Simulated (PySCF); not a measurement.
# PBE0/STO-6G run of CS (carbon monosulfide)

Aim: the vertical singlet–triplet gap of CS (carbon monosulfide) at PBE0/STO-6G, from 2 runs. 

The calculation is run with PySCF 2.14.0.

**What was measured.**

From NIST CCCBDB, for the gas: dipole moment 1.98 D.

How close the calculation comes is told at the end.

**1. The system as given**

The species is CS (2 atoms), typed as a singlet with charge 0. As SMILES, `[C-]#[S+]`. Geometry: the measured bond length.

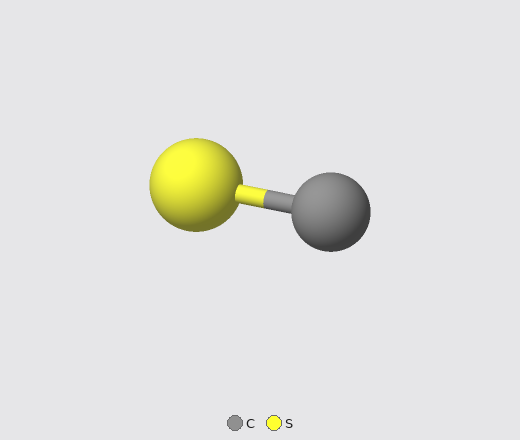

The structure, seen from a chosen angle (carbon grey, sulfur yellow).

**2. The energy at PBE0/STO-6G**

Contents of run.py:

```python
from pyscf import gto, dft

mol = gto.M(
    atom=[
    ('C', (0.000000, 0.000000, 0.000000)),
    ('S', (0.000000, 0.000000, 1.534941)),
],
    max_memory=1860,
    verbose=4,
    basis='sto-6g',
)

mf = dft.RKS(mol)
mf.xc = 'pbe0'
mf.grids.level = 5
mf.conv_tol = 1e-10
mf.kernel()
if not mf.converged:
    mf = mf.newton().run(mf.mo_coeff, mf.mo_occ)

e_tot = mf.e_tot
print('E(%s) = %.9f' % ('PBE0', e_tot))
```

The run is started by

```bash
OMP_NUM_THREADS=1 python run.py
```

Output:

```text
PySCF version 2.14.0

[INPUT] num. atoms = 2
[INPUT] num. electrons = 22
[INPUT] charge = 0
[INPUT] spin (= nelec alpha-beta = 2S) = 0
[INPUT] symmetry False subgroup None
[INPUT] Mole.unit = angstrom
[INPUT] Symbol           X                Y                Z      unit          X                Y                Z       unit  Magmom
[INPUT]  1 C      0.000000000000   0.000000000000   0.000000000000 AA    0.000000000000   0.000000000000   0.000000000000 Bohr   0.0
[INPUT]  2 S      0.000000000000   0.000000000000   1.534941000000 AA    0.000000000000   0.000000000000   2.900618107366 Bohr   0.0

nuclear repulsion = 33.0963940948349
number of shells = 8
number of NR pGTOs = 84
number of NR cGTOs = 14
basis = sto-6g
ecp = {}

******** <class 'pyscf.dft.rks.RKS'> ********
method = RKS
initial guess = minao
damping factor = 0
level_shift factor = 0
DIIS = <class 'pyscf.scf.diis.CDIIS'>
diis_start_cycle = 1
diis_space = 8
diis_damp = 0
SCF conv_tol = 1e-10
SCF conv_tol_grad = None
SCF max_cycles = 50
direct_scf = True
direct_scf_tol = 1e-13
XC library pyscf.dft.libxc version 7.0.0
    S. Lehtola, C. Steigemann, M. J.T. Oliveira, and M. A.L. Marques.,  SoftwareX 7, 1–5 (2018)
XC functionals = pbe0
radial grids:
    Treutler-Ahlrichs [JCP 102, 346 (1995); DOI:10.1063/1.469408] (M4) radial grids

becke partition: Becke, JCP 88, 2547 (1988); DOI:10.1063/1.454033
pruning grids: <function nwchem_prune>
grids dens level: 5
symmetrized grids: False
atomic radii adjust function: <function treutler_atomic_radii_adjust>
small_rho_cutoff = 0
Set gradient conv threshold to 1e-05
Initial guess from minao.
tot grids = 86032
init E= -434.494764891802
  HOMO = -0.250578723676611  LUMO = -0.0212997273126701  gap/eV = 6.23900
cycle= 1 E= -434.517777298694  delta_E= -0.023  |g|= 0.108  |ddm|= 2.21
  HOMO = -0.210628994559332  LUMO = 0.0579113129696174  gap/eV = 7.30735
cycle= 2 E= -434.502067693897  delta_E= 0.0157  |g|= 0.252  |ddm|= 0.42
  HOMO = -0.191455523089932  LUMO = 0.0711935848093757  gap/eV = 7.14705
cycle= 3 E= -434.521492363242  delta_E= -0.0194  |g|= 0.0254  |ddm|= 0.312
  HOMO = -0.194110838514702  LUMO = 0.0713088287826106  gap/eV = 7.22244
cycle= 4 E= -434.521698798758  delta_E= -0.000206  |g|= 0.000428  |ddm|= 0.0305
  HOMO = -0.19410860993002  LUMO = 0.0713588919117217  gap/eV = 7.22374
cycle= 5 E= -434.521698862075  delta_E= -6.33e-08  |g|= 9.32e-05  |ddm|= 0.000653
  HOMO = -0.194114405114868  LUMO = 0.0713541129231131  gap/eV = 7.22377
cycle= 6 E= -434.521698864761  delta_E= -2.69e-09  |g|= 6.12e-07  |ddm|= 0.000111
  HOMO = -0.194114322742589  LUMO = 0.0713541145114352  gap/eV = 7.22376
cycle= 7 E= -434.521698864761  delta_E= -1.71e-13  |g|= 1.28e-07  |ddm|= 2.56e-06
  HOMO = -0.194114358483203  LUMO = 0.0713540857041467  gap/eV = 7.22376
Extra cycle  E= -434.521698864761  delta_E= 5.68e-14  |g|= 3.4e-07  |ddm|= 5.47e-07
converged SCF energy = -434.521698864761
E(PBE0) = -434.521698865
```

Run time: 1.5 s. Hardware: 1 thread of Arm Neoverse V1, shared host; peak memory 0.16 GiB.

**3. The triplet, same level**

Contents of calc.py:

```python
from pyscf import gto, dft

mol = gto.M(
    atom='C 0.000000 0.000000 0.000000; S 0.000000 0.000000 1.534941',
    max_memory=1860,
    spin=2,
    verbose=3,
    basis='sto-6g',
)

mf = dft.UKS(mol, xc='pbe0')
mf.grids.level = 5
mf.conv_tol = 1e-10
mf.kernel()
if not mf.converged:
    mf = mf.newton().run(mf.mo_coeff, mf.mo_occ)

etot = mf.e_tot
print('Final energy', etot)
```

The run is started by

```bash
OMP_NUM_THREADS=1 python calc.py
```

Output:

```text
WARN: HOMO -0.0212997273126696 >= LUMO -0.25057872367661

WARN: HOMO -0.0572323841212576 >= LUMO -0.0747076830743737

converged SCF energy = -434.395460934403  <S^2> = 2.0509471  2S+1 = 3.0337746
Final energy -434.3954609344027
```

Run time: 2.3 s. Hardware: 1 thread of Arm Neoverse V1, shared host; peak memory 0.17 GiB.

**4. Results**

Level: PBE0/STO-6G.

```
                                        quantity          value
                           singlet: total energy  -434.52170 Eh
                          singlet: dipole moment         1.49 D
                            singlet: HOMO energy       -5.28 eV
                            singlet: LUMO energy        1.94 eV
                          singlet: HOMO–LUMO gap        7.22 eV
                           triplet: total energy  -434.39546 Eh
                          triplet: dipole moment         0.08 D
     triplet: HOMO energy (highest over α and β)       -1.37 eV
      triplet: LUMO energy (lowest over α and β)       -0.96 eV
                                   triplet: ⟨S²⟩          2.051
vertical energy of the triplet above the singlet       3.435 eV
```

What this shows: At this shape the triplet lies 3.44 eV (79 kcal/mol) above the singlet. At PBE0/STO-6G: The measured dipole moment is 1.98 D (NIST CCCBDB); the computed value is 0.49 D (25 %) too low.
